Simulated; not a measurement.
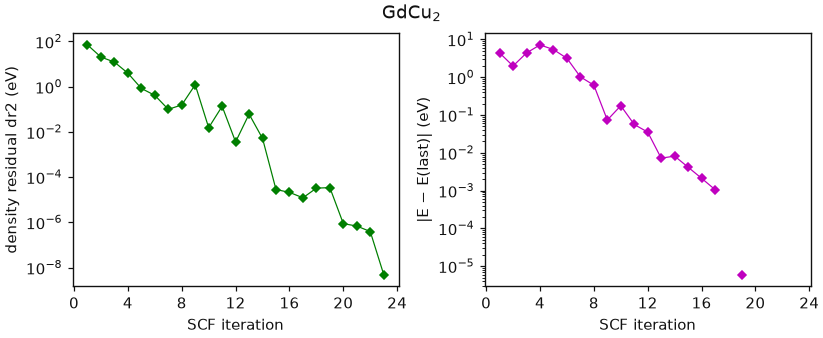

The plot shows the SCF iterations of a calculation: density residual dr2, distance of the Harris–Foulkes energy from its last value. Energy differences below 3 × 10⁻⁶ eV aren't drawn. dr2 is the charge part; the magnetisation has a residual of its own.

GdCu2 (6 atoms in the cell, total charge +4), run with an electronic-structure code.

```
crystal:
  lattice:
    - [-2.1381883845, 3.3702237797, 3.6123593155]
    - [2.1381883845, -3.3702237797, 3.6123593155]
    - [2.1381883845, 3.3702237797, -3.6123593155]
  atoms:
    - { symbol: Cu, position: [0.89001168, 0.335120301, 0.554891379] }
    - { symbol: Cu, position: [0.10998832, 0.664879699, 0.445108621] }
    - { symbol: Cu, position: [0.7197710779, 0.664879699, 0.054891379] }
    - { symbol: Cu, position: [0.2802289221, 0.335120301, 0.945108621] }
    - { symbol: Gd, position: [0.7052459667, 0.9552459667, 0.75], spin: 7.68 }
    - { symbol: Gd, position: [0.2947540333, 0.0447540333, 0.25], spin: 7.68 }
basis:
  ecutwfc: 420
kpoints:
  mp_grid: { grid: [8, 8, 8] }
hamiltonian:
  xc: pbesol
scf:
  occupations: { method: gaussian, width: 0.05 }
  lower_state_search: "off"
  max_iter: 60
output:
  forces: true
  eigenvalues: true
  stress: true
magnetization:
  spin_polarized: true
total_charge: 4
```

Command:
```bash
dft run input.yaml --threads 8 --pin off --max-ram 14336MiB --backend cpu --events-out ev --progress --plain --runs-dir out
```

Did the calculation converge?

The run converged; it took 23 iterations. The residual falls unevenly and jumps up by a factor of two or more 4 times on the way down, most sharply at step 13 (by a factor of about 15). The program keeps the magnetisation out of the quasi-Newton mixer until iteration 16 and then restarts the mixer with it.

What is the residual at the start and at the end?

It starts near 70 and ends near 5 × 10⁻⁹ eV.

Is anything amiss with this input?

The input holds a fault (a charge that the system can't hold). The SCF closed all the same, which doesn't make the results meaningful for the real system.

Time and hardware: the run behind this (6 atoms in its input) took 12 s on 8 threads of Intel Xeon 6975P-C (Granite Rapids), with a peak memory of 1.4 GiB. The host was shared with other jobs. The program was a development build.
